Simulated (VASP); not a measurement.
# MnS: convergence with the PAW data sets and smearing, part 2 of 3

Aim: find what the PAW data sets and smearing change for MnS, and what they cost. The series runs use LDA. The start is a computed cell from the Materials Project.

VASP 6.6.1, plane waves and PAW; the level of theory is named at each step.

Still holding for the runs below: The k-mesh is coarse for a metal.

So far. Step 5 (PAW data sets: semicore 64: Mn sv S): With 21 valence electrons the pressure is -7.22 GPa, -2.01 GPa from the first of the series, after 20 cycles in 10 s. Step 6 (PAW data sets: GW 64: Mn sv GW S GW): With 21 valence electrons the pressure is -7.14 GPa, -1.93 GPa from the first of the series, after 17 cycles in 10 s.

### Step 7. PAW data sets: hard 64: Mn pv S h

This step: LDA, spin-polarised from a ferromagnetic start (one magnetic atom a cell); plane waves and PAW (Mn_pv, S_h) (VASP 6.6.1).

Input file INCAR:

```
SYSTEM = MnS
PREC = Accurate
ENCUT = 530
EDIFF = 1E-06
NELM = 100
ISMEAR = -1
SIGMA = 0.05
LREAL = .FALSE.
ALGO = Normal
GGA = CA
NBANDS = 16
ISPIN = 2
MAGMOM = 4 0
LMAXMIX = 4
LORBIT = 11
LWAVE = .FALSE.
LCHARG = .FALSE.
KPAR = 2
ISIF = 2
```

Input file POSCAR:

```
MnS
1.0
    0.0000000000      2.4734634191      2.4734634191
    2.4734634191      0.0000000000      2.4734634191
    2.4734634191      2.4734634191      0.0000000000
Mn S
1 1
Direct
    0.0000000000      0.0000000000      0.0000000000
    0.2500000000      0.2500000000      0.2500000000
```

Input file KPOINTS:

```
Automatic mesh
0
Gamma
7 7 7
0 0 0
```

PAW data sets: Mn_pv and S_h (PBE family, release 64).

Command:

```bash
$ mpirun -np 2 vasp_std
```

The log of the run:

```text
[... set-up lines as in an earlier step ...]
 entering main loop
       N       E                     dE             d eps       ncg     rms          rms(c)
DAV:   1     0.146134530593E+03    0.14613E+03   -0.10842E+04  1280   0.128E+03
DAV:   2    -0.104951434408E+02   -0.15663E+03   -0.15056E+03  1504   0.343E+02
DAV:   3    -0.162395690741E+02   -0.57444E+01   -0.57165E+01  1504   0.718E+01
DAV:   4    -0.163221380198E+02   -0.82569E-01   -0.82548E-01  1520   0.904E+00
[...]
DAV:  13    -0.155549545446E+02   -0.20949E-04   -0.18063E-05  1488   0.479E-02    0.187E-02
DAV:  14    -0.155549566319E+02   -0.20873E-05   -0.64121E-06  1192   0.236E-02    0.954E-03
DAV:  15    -0.155549568039E+02   -0.17203E-06   -0.55641E-07   720   0.898E-03
   1 F= -.15554957E+02 E0= -.15543632E+02  d E =-.226486E-01  mag=     0.1582
```

The job ended after 6.6 s (2 MPI ranks of AMD EPYC 9R45, shared host; peak memory 0.24 GiB; 12 s of CPU time).

From OUTCAR (step 7):

```text
  Total       -1.1415144     -1.1415144     -1.1415144      0.0000000      0.0000000      0.0000000
  in kB      -60.4290146    -60.4290146    -60.4290146      0.0000000      0.0000000      0.0000000
  external PRESSURE =     -60.4290146 kB  Pullay stress =       0.0000000 kB

  FREE ENERGIE OF THE ION-ELECTRON SYSTEM (eV)
  ---------------------------------------------------
  free  energy   TOTEN  =       -15.5549568039 eV

  energy  without entropy=      -15.5323081926  energy(sigma->0) =      -15.54363250

 magnetization (x)
# of ion       s       p       d       tot
------------------------------------------
    1        0.005   0.002   0.145   0.151
    2       -0.000  -0.002   0.000  -0.002
--------------------------------------------------
tot          0.004  -0.000   0.145   0.149

[... 2 parts as in an earlier step ...]

[... 2 further parts left out ...]
[key lines of the parts left out:]
E-fermi :   7.5122
```

With 19 valence electrons the pressure is -6.04 GPa, -0.83 GPa from the first of the series, after 15 cycles in 6.6 s.

### Step 8. The PAW data sets series as a table

This step: convergence of LDA results with the datasets; plane waves and PAW (VASP 6.6.1).

Derived from the runs above.

Results of the series, by row:

| setting | status | pressure (GPa) | moment (μB) | SCF cycles | wall time (s) |
| --- | --- | --- | --- | --- | --- |
| minimal 64: Mn S, 400 eV | converged | -5.211 | 0.1678 | 15 | 4 |
| recommended 64: Mn_pv S, 400 eV | converged | -6.564 | 0.1635 | 16 | 4.4 |
| recommended 54: Mn_pv S, 400 eV | converged | -6.564 | 0.1635 | 16 | 4.4 |
| semicore 64: Mn_sv S, 510 eV | converged | -7.222 | 0.1682 | 20 | 10.2 |
| gw 64: Mn_sv_GW S_GW, 500 eV | converged | -7.141 | 0.1706 | 17 | 10.2 |
| hard 64: Mn_pv S_h, 530 eV | converged | -6.043 | 0.1581 | 15 | 6.6 |

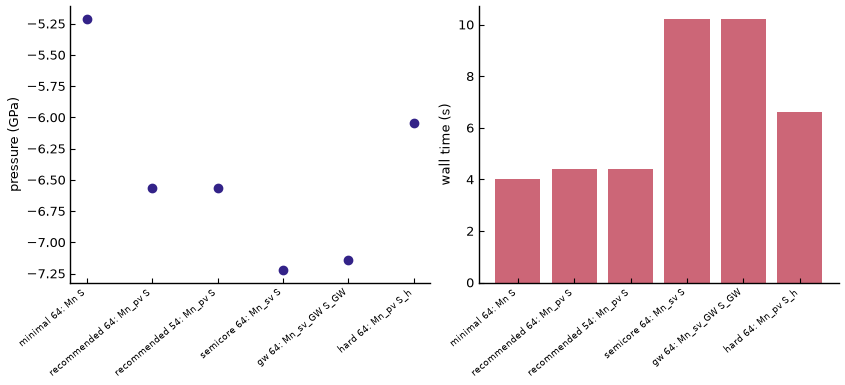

The pressure and the wall time by setting.

### Step 9. Smearing: ISMEAR = -1, SIGMA = 0.01

This step: LDA, spin-polarised from a ferromagnetic start (one magnetic atom a cell); plane waves and PAW (Mn_pv, S) (VASP 6.6.1).

Smearing steadies the sum over the Fermi surface at the price of an entropy term.

Edit INCAR of step 7 so:

```diff
@@ -2,3 +2,3 @@
 PREC = Accurate
-ENCUT = 530
+ENCUT = 400
 EDIFF = 1E-06
@@ -6,3 +6,3 @@
 ISMEAR = -1
-SIGMA = 0.05
+SIGMA = 0.01
 LREAL = .FALSE.
```

POSCAR is that of step 7.

KPOINTS is that of step 7.

Potentials, in the order of the species: Mn_pv and S (PBE family, release 64).

Command:

```bash
$ mpirun -np 2 vasp_std
```

The log of the run:

```text
[... set-up lines as in an earlier step ...]
 entering main loop
       N       E                     dE             d eps       ncg     rms          rms(c)
DAV:   1     0.129536720294E+03    0.12954E+03   -0.94158E+03  1312   0.106E+03
DAV:   2    -0.110126634795E+02   -0.14055E+03   -0.13539E+03  1504   0.306E+02
DAV:   3    -0.162499584435E+02   -0.52373E+01   -0.52132E+01  1528   0.668E+01
DAV:   4    -0.163087956353E+02   -0.58837E-01   -0.58828E-01  1520   0.733E+00
DAV:   5    -0.163099107916E+02   -0.11152E-02   -0.11151E-02  1464   0.101E+00    0.188E+01
DAV:   6    -0.161592446857E+02    0.15067E+00   -0.11830E+01  1320   0.481E+01    0.109E+01
DAV:   7    -0.154251218520E+02    0.73412E+00   -0.44938E+00  1280   0.307E+01    0.622E+00
DAV:   8    -0.155098285551E+02   -0.84707E-01   -0.25447E-01  1320   0.551E+00    0.273E+00
DAV:   9    -0.155461853165E+02   -0.36357E-01   -0.53042E-02  1448   0.268E+00    0.110E+00
DAV:  10    -0.155444830917E+02    0.17022E-02   -0.22369E-02  1352   0.154E+00    0.439E-01
DAV:  11    -0.155444768115E+02    0.62802E-05   -0.41374E-03  1376   0.692E-01    0.231E-01
DAV:  12    -0.155445078996E+02   -0.31088E-04   -0.18614E-04  1456   0.125E-01    0.767E-02
DAV:  13    -0.155445181852E+02   -0.10286E-04   -0.19720E-05  1480   0.452E-02    0.295E-02
DAV:  14    -0.155445203809E+02   -0.21958E-05   -0.48216E-06  1256   0.178E-02    0.119E-02
DAV:  15    -0.155445201631E+02    0.21789E-06   -0.64452E-07   712   0.850E-03
   1 F= -.15544520E+02 E0= -.15543600E+02  d E =-.184075E-02  mag=     0.2342
```

Elapsed: 4.2 s, on 2 MPI ranks; peak memory 0.21 GiB; 7.4 s of CPU time.

Parts of OUTCAR (step 9):

```text
   NELECT =      19.0000    total number of electrons

 E-fermi :   7.1144

 spin component 1
 k-point     1 :       0.0000    0.0000    0.0000
  band No.  band energies     occupation
    ...
      5       2.4144      1.00000
      6       2.4144      1.00000
      7       2.4144      1.00000
      8       6.2985      1.00000
      9       6.2985      1.00000
     10      10.7693      0.00000
     11      10.7693      0.00000
     12      10.7693      0.00000
     13      10.8331      0.00000
     14      15.0569      0.00000
    ...

 k-point     2 :       0.1429    0.0000    0.0000
  band No.  band energies     occupation
    ...
      5       2.0252      1.00000
      6       2.4854      1.00000
      7       2.4854      1.00000
      8       6.2489      1.00000
      9       6.2489      1.00000
     10       9.5738      0.00000
     11      10.4883      0.00000
     12      10.4883      0.00000
     13      11.7999      0.00000
     14      14.9838      0.00000
    ...

  Total       -1.2472507     -1.2472507     -1.2472507      0.0000000      0.0000000      0.0000000
  in kB      -66.0264375    -66.0264375    -66.0264375      0.0000000      0.0000000      0.0000000
  external PRESSURE =     -66.0264375 kB  Pullay stress =       0.0000000 kB

 POSITION                                       TOTAL-FORCE (eV/Angst)
 -----------------------------------------------------------------------------------
      0.00000      0.00000      0.00000        -0.000000     -0.000000     -0.000000
      1.23673      1.23673      1.23673         0.000000      0.000000      0.000000
 -----------------------------------------------------------------------------------
    total drift:                                0.000001      0.000001      0.000000

  FREE ENERGIE OF THE ION-ELECTRON SYSTEM (eV)
  ---------------------------------------------------
  free  energy   TOTEN  =       -15.5445201631 eV

  energy  without entropy=      -15.5426794130  energy(sigma->0) =      -15.54359979

 magnetization (x)
# of ion       s       p       d       tot
------------------------------------------
    1        0.007   0.002   0.215   0.224
    2       -0.001  -0.005   0.000  -0.006
--------------------------------------------------
tot          0.006  -0.003   0.215   0.218

[... 8 parts as in an earlier step ...]

[... 14 further parts left out ...]
```

Numbers from this step:

| Item | Value |
| --- | --- |
| free energy (TOTEN) | -15.54 eV |
| Fermi energy | 7.114 eV |
| pressure | -6.603 GPa |
| moment of the cell, from the last line of the log | 0.2342 μB |

Spin moment in the PAW sphere by atom:

| atom | spin moment in the PAW sphere (μB) |
| --- | --- |
| Mn1 | 0.224 |
| S2 | -0.006 |

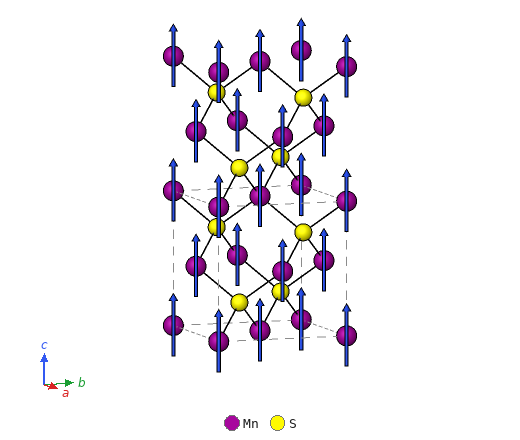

Spin moment in the PAW sphere as arrows, the longest 0.224 μB. Up and down stand for the sign. Arrows give size and sign along the axis of quantisation, drawn up and down the page. Bonds to atoms that aren't drawn are left out. 1×1×2 conventional cells are drawn. Some periodic images of atoms are drawn too.

The series starts at -7.7718 eV an atom and -6.60 GPa, after 15 cycles in 4.2 s. The entropy term T·S comes to 0.92 meV an atom in size.

### Step 10. Smearing: ISMEAR = -1, SIGMA = 0.05

Edit INCAR of step 9 so:

```diff
@@ -6,3 +6,3 @@
 ISMEAR = -1
-SIGMA = 0.01
+SIGMA = 0.05
 LREAL = .FALSE.
```

POSCAR is that of step 9.

KPOINTS is that of step 9.

Command:

```bash
$ mpirun -np 2 vasp_std
```

The log of the run:

```text
[... set-up lines as in an earlier step ...]
 entering main loop
       N       E                     dE             d eps       ncg     rms          rms(c)
[... 16 cycles as in an earlier step ...]
   1 F= -.15556949E+02 E0= -.15545662E+02  d E =-.225739E-01  mag=     0.1621
```

It took 4.4 s on 2 MPI ranks; peak memory 0.21 GiB; 7.9 s of CPU time.

Parts of OUTCAR (step 10):

```text
[... 7 parts as in an earlier step ...]

[... 1 further part left out ...]
[key lines of the parts left out:]
E-fermi :   7.1222
```

Against the run before the energy at zero width moves by -1.03 meV an atom and the pressure by +0.04 GPa, after 16 cycles in 4.4 s. The entropy term T·S comes to 11.29 meV an atom in size.

### Step 11. Smearing: ISMEAR = -1, SIGMA = 0.1

Edit INCAR of step 10 so:

```diff
@@ -6,3 +6,3 @@
 ISMEAR = -1
-SIGMA = 0.05
+SIGMA = 0.1
 LREAL = .FALSE.
```

POSCAR is that of step 10.

KPOINTS is that of step 10.

Command:

```bash
$ mpirun -np 2 vasp_std
```

The log of the run:

```text
[... set-up lines as in an earlier step ...]
 entering main loop
       N       E                     dE             d eps       ncg     rms          rms(c)
DAV:   1     0.129520662286E+03    0.12952E+03   -0.94158E+03  1312   0.106E+03
DAV:   2    -0.110607889825E+02   -0.14058E+03   -0.13540E+03  1504   0.306E+02
DAV:   3    -0.162988597861E+02   -0.52381E+01   -0.52152E+01  1528   0.668E+01
DAV:   4    -0.163576552626E+02   -0.58795E-01   -0.58787E-01  1520   0.733E+00
[...]
DAV:  15    -0.155883928469E+02   -0.25685E-04   -0.73570E-05  1440   0.723E-02    0.152E-02
DAV:  16    -0.155883986009E+02   -0.57540E-05   -0.21768E-05  1432   0.380E-02    0.994E-03
DAV:  17    -0.155883991490E+02   -0.54807E-06   -0.16389E-06   944   0.106E-02
   1 F= -.15588399E+02 E0= -.15549045E+02  d E =-.787091E-01  mag=     0.0001
```

It took 4.8 s on 2 MPI ranks; peak memory 0.21 GiB.

OUTCAR, selected parts (step 11):

```text
  Total       -1.2117367     -1.2117367     -1.2117367     -0.0000000     -0.0000000      0.0000000
  in kB      -64.1464124    -64.1464124    -64.1464124     -0.0000000     -0.0000000      0.0000000
  external PRESSURE =     -64.1464124 kB  Pullay stress =       0.0000000 kB

 POSITION                                       TOTAL-FORCE (eV/Angst)
 -----------------------------------------------------------------------------------
      0.00000      0.00000      0.00000        -0.000000     -0.000000      0.000000
      1.23673      1.23673      1.23673         0.000000      0.000000     -0.000000
 -----------------------------------------------------------------------------------
    total drift:                                0.000000      0.000000     -0.000000

  FREE ENERGIE OF THE ION-ELECTRON SYSTEM (eV)
  ---------------------------------------------------
  free  energy   TOTEN  =       -15.5883991490 eV

  energy  without entropy=      -15.5096900755  energy(sigma->0) =      -15.54904461

 magnetization (x)
# of ion       s       p       d       tot
------------------------------------------
    1        0.000   0.000   0.002   0.002
    2       -0.000  -0.000   0.000  -0.000
--------------------------------------------------
tot          0.000  -0.000   0.002   0.002

[... 2 parts as in an earlier step ...]

[... 1 further part left out ...]
[key lines of the parts left out:]
E-fermi :   7.1431
```

The moments of the start collapse, so the state is non-magnetic; other starts or orders were not tried.

Against the run before the energy at zero width moves by -1.69 meV an atom and the pressure by +0.15 GPa, after 17 cycles in 4.8 s. The entropy term T·S comes to 39.35 meV an atom in size.

### Step 12. Smearing: ISMEAR = -1, SIGMA = 0.2

Edit INCAR of step 11 so:

```diff
@@ -6,3 +6,3 @@
 ISMEAR = -1
-SIGMA = 0.1
+SIGMA = 0.2
 LREAL = .FALSE.
```

POSCAR is that of step 11.

KPOINTS is that of step 11.

Command:

```bash
$ mpirun -np 2 vasp_std
```

The log of the run:

```text
[... set-up lines as in an earlier step ...]
 entering main loop
       N       E                     dE             d eps       ncg     rms          rms(c)
DAV:   1     0.129467663437E+03    0.12947E+03   -0.94158E+03  1312   0.106E+03
DAV:   2    -0.111750063820E+02   -0.14064E+03   -0.13542E+03  1504   0.306E+02
DAV:   3    -0.164179547728E+02   -0.52429E+01   -0.52200E+01  1528   0.669E+01
DAV:   4    -0.164767168135E+02   -0.58762E-01   -0.58754E-01  1520   0.733E+00
[...]
DAV:  14    -0.157023047850E+02   -0.74231E-04   -0.15008E-04  1424   0.131E-01    0.246E-02
DAV:  15    -0.157023106012E+02   -0.58162E-05   -0.25828E-05  1392   0.424E-02    0.831E-03
DAV:  16    -0.157023110712E+02   -0.47008E-06   -0.17442E-06   976   0.108E-02
   1 F= -.15702311E+02 E0= -.15551632E+02  d E =-.301358E+00  mag=    -0.0001
```

It took 4.6 s on 2 MPI ranks; peak memory 0.21 GiB.

OUTCAR, selected parts (step 12):

```text
  Total       -1.0200423     -1.0200423     -1.0200423     -0.0000000      0.0000000      0.0000000
  in kB      -53.9985743    -53.9985743    -53.9985743     -0.0000000      0.0000000      0.0000000
  external PRESSURE =     -53.9985743 kB  Pullay stress =       0.0000000 kB

 POSITION                                       TOTAL-FORCE (eV/Angst)
 -----------------------------------------------------------------------------------
      0.00000      0.00000      0.00000         0.000000      0.000000      0.000000
      1.23673      1.23673      1.23673        -0.000000     -0.000000     -0.000000
 -----------------------------------------------------------------------------------
    total drift:                                0.000000      0.000000     -0.000000

  FREE ENERGIE OF THE ION-ELECTRON SYSTEM (eV)
  ---------------------------------------------------
  free  energy   TOTEN  =       -15.7023110712 eV

  energy  without entropy=      -15.4009531299  energy(sigma->0) =      -15.55163210

 magnetization (x)
# of ion       s       p       d       tot
------------------------------------------
    1       -0.000  -0.000  -0.000  -0.000
    2       -0.000  -0.000   0.000  -0.000
--------------------------------------------------
tot         -0.000  -0.000  -0.000  -0.000

[... 2 parts as in an earlier step ...]

[... 1 further part left out ...]
[key lines of the parts left out:]
E-fermi :   7.1943
```

Against the run before the energy at zero width moves by -1.29 meV an atom and the pressure by +1.01 GPa, after 16 cycles in 4.6 s. The entropy term T·S comes to 150.68 meV an atom in size.

### Step 13. Smearing: ISMEAR = -1, SIGMA = 0.5

Edit INCAR of step 12 so:

```diff
@@ -6,3 +6,3 @@
 ISMEAR = -1
-SIGMA = 0.2
+SIGMA = 0.5
 LREAL = .FALSE.
```

POSCAR is that of step 12.

KPOINTS is that of step 12.

Command:

```bash
$ mpirun -np 2 vasp_std
```

The log of the run:

```text
[... set-up lines as in an earlier step ...]
 entering main loop
       N       E                     dE             d eps       ncg     rms          rms(c)
DAV:   1     0.129052167260E+03    0.12905E+03   -0.94158E+03  1312   0.106E+03
DAV:   2    -0.118470159968E+02   -0.14090E+03   -0.13566E+03  1504   0.306E+02
DAV:   3    -0.171020085989E+02   -0.52550E+01   -0.52334E+01  1528   0.670E+01
DAV:   4    -0.171606260464E+02   -0.58617E-01   -0.58610E-01  1520   0.732E+00
[...]
DAV:  14    -0.164811827605E+02   -0.13070E-04   -0.20486E-05  1464   0.466E-02    0.164E-02
DAV:  15    -0.164811847474E+02   -0.19869E-05   -0.49450E-06  1336   0.210E-02    0.407E-03
DAV:  16    -0.164811848169E+02   -0.69484E-07   -0.47269E-07   672   0.596E-03
   1 F= -.16481185E+02 E0= -.15584113E+02  d E =-.179414E+01  mag=     0.0001
```

The job ended after 4.6 s (2 MPI ranks; peak memory 0.21 GiB; 8.3 s of CPU time).

OUTCAR, selected parts (step 13):

```text
  Total        0.1876663      0.1876663      0.1876663      0.0000000      0.0000000      0.0000000
  in kB        9.9346022      9.9346022      9.9346022      0.0000000      0.0000000      0.0000000
  external PRESSURE =       9.9346022 kB  Pullay stress =       0.0000000 kB

 POSITION                                       TOTAL-FORCE (eV/Angst)
 -----------------------------------------------------------------------------------
      0.00000      0.00000      0.00000         0.000000      0.000000      0.000000
      1.23673      1.23673      1.23673        -0.000000     -0.000000     -0.000000
 -----------------------------------------------------------------------------------
    total drift:                                0.000000      0.000000      0.000000

  FREE ENERGIE OF THE ION-ELECTRON SYSTEM (eV)
  ---------------------------------------------------
  free  energy   TOTEN  =       -16.4811848169 eV

  energy  without entropy=      -14.6870406095  energy(sigma->0) =      -15.58411271

 magnetization (x)
# of ion       s       p       d       tot
------------------------------------------
    1       -0.000  -0.000  -0.000  -0.000
    2       -0.000   0.000   0.000   0.000
--------------------------------------------------
tot         -0.000   0.000  -0.000  -0.000

[... 2 parts as in an earlier step ...]

[... 1 further part left out ...]
[key lines of the parts left out:]
E-fermi :   7.3018
```

Against the run before the energy at zero width moves by -16.24 meV an atom and the pressure by +6.39 GPa, after 16 cycles in 4.6 s. The entropy term T·S comes to 897.07 meV an atom in size.

### Step 14. Smearing: ISMEAR = 2, SIGMA = 0.01

Edit INCAR of step 13 so:

```diff
@@ -5,4 +5,4 @@
 NELM = 100
-ISMEAR = -1
-SIGMA = 0.5
+ISMEAR = 2
+SIGMA = 0.01
 LREAL = .FALSE.
```

POSCAR is that of step 13.

KPOINTS is that of step 13.

Command:

```bash
$ mpirun -np 2 vasp_std
```

The log of the run:

```text
[... set-up lines as in an earlier step ...]
 entering main loop
       N       E                     dE             d eps       ncg     rms          rms(c)
DAV:   1     0.129536868557E+03    0.12954E+03   -0.94158E+03  1312   0.106E+03
DAV:   2    -0.110111432296E+02   -0.14055E+03   -0.13538E+03  1504   0.306E+02
DAV:   3    -0.162485276043E+02   -0.52374E+01   -0.52156E+01  1528   0.668E+01
DAV:   4    -0.163074197065E+02   -0.58892E-01   -0.58882E-01  1520   0.734E+00
[...]
DAV:  13    -0.155431289495E+02    0.74579E-06   -0.27794E-05  1512   0.551E-02    0.533E-02
DAV:  14    -0.155431374513E+02   -0.85017E-05   -0.52720E-06  1368   0.274E-02    0.169E-02
DAV:  15    -0.155431380025E+02   -0.55123E-06   -0.80931E-07   704   0.109E-02
   1 F= -.15543138E+02 E0= -.15543108E+02  d E =-.120600E-03  mag=     0.2362
```

It took 4.2 s on 2 MPI ranks; peak memory 0.21 GiB; 7.5 s of CPU time.

OUTCAR, selected parts (step 14):

```text
  Total       -1.2478452     -1.2478452     -1.2478452      0.0000000      0.0000000      0.0000000
  in kB      -66.0579105    -66.0579105    -66.0579105      0.0000000      0.0000000      0.0000000
  external PRESSURE =     -66.0579105 kB  Pullay stress =       0.0000000 kB

 POSITION                                       TOTAL-FORCE (eV/Angst)
 -----------------------------------------------------------------------------------
      0.00000      0.00000      0.00000         0.000000      0.000000      0.000000
      1.23673      1.23673      1.23673        -0.000000     -0.000000     -0.000000
 -----------------------------------------------------------------------------------
    total drift:                                0.000001      0.000001      0.000001

  FREE ENERGIE OF THE ION-ELECTRON SYSTEM (eV)
  ---------------------------------------------------
  free  energy   TOTEN  =       -15.5431380025 eV

  energy  without entropy=      -15.5430174023  energy(sigma->0) =      -15.54310785

 magnetization (x)
# of ion       s       p       d       tot
------------------------------------------
    1        0.007   0.003   0.218   0.227
    2       -0.001  -0.006   0.000  -0.006
--------------------------------------------------
tot          0.006  -0.003   0.218   0.221

[... 2 parts as in an earlier step ...]

[... 1 further part left out ...]
[key lines of the parts left out:]
E-fermi :   7.1080
```

Against the first of the series the energy at zero width moves by +0.25 meV an atom while the pressure stays within 0.01 GPa, after 15 cycles in 4.2 s. The entropy term T·S comes to 0.06 meV an atom in size.

(Continued in part 3 of 3.)

[Lines on the potential files, build, host, timing and source positions are cut from VASP's logs without a mark.]

[Logs are printed without paths, hosts, clocks, repeated set-up lines and the standing remarks that a program may print on its own settings, such as how far it seeks lower states.]

[Hosts, paths, dates, database ids (printed as entryN), source tags and the programs' standing remarks are cut or masked in the printed files.]

[A measured line is paired with the nearest computed mode of its activity, which favours agreement.]

[In band tables of VASP the shares of atoms and orbitals are scaled to a sum of 1 inside the atoms' spheres.]
